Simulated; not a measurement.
# Hg seen along its three axes

Hg, hexagonal, space group P6₃/mmc (No. 194), a = 3.295 Å and c = 5.036 Å. The picture shows the structure after relaxing cell and atoms with PBEsol.

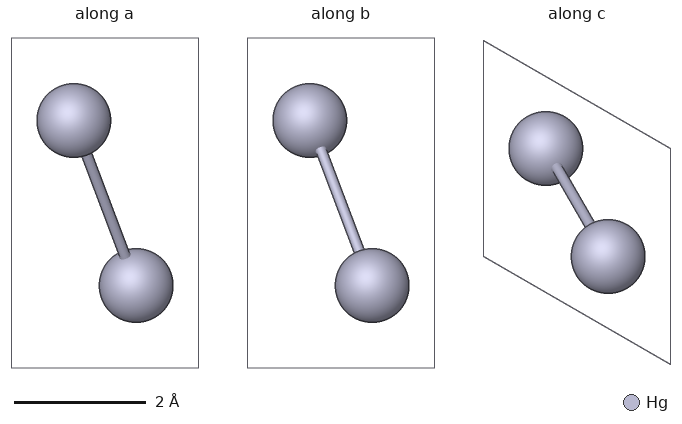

Down c the outline of the cell is a rhombus with angles of 60° and 120°, 3.29 Å on a side. The other two views show the cell's height c = 5.04 Å.

The structure is taken as given: this run doesn't tell whether it is the form that the compound takes at room conditions.

The underlying crystal structure is not the ambient form of Hg, or its cell was measured under non-ambient conditions.

Cost of the run (cell relaxation, PBEsol, Hg, 2 atoms, k-mesh 15×15×8, cutoff 898 eV): 2.1 min of wall time on 4 threads of Arm Neoverse N1, shared host.
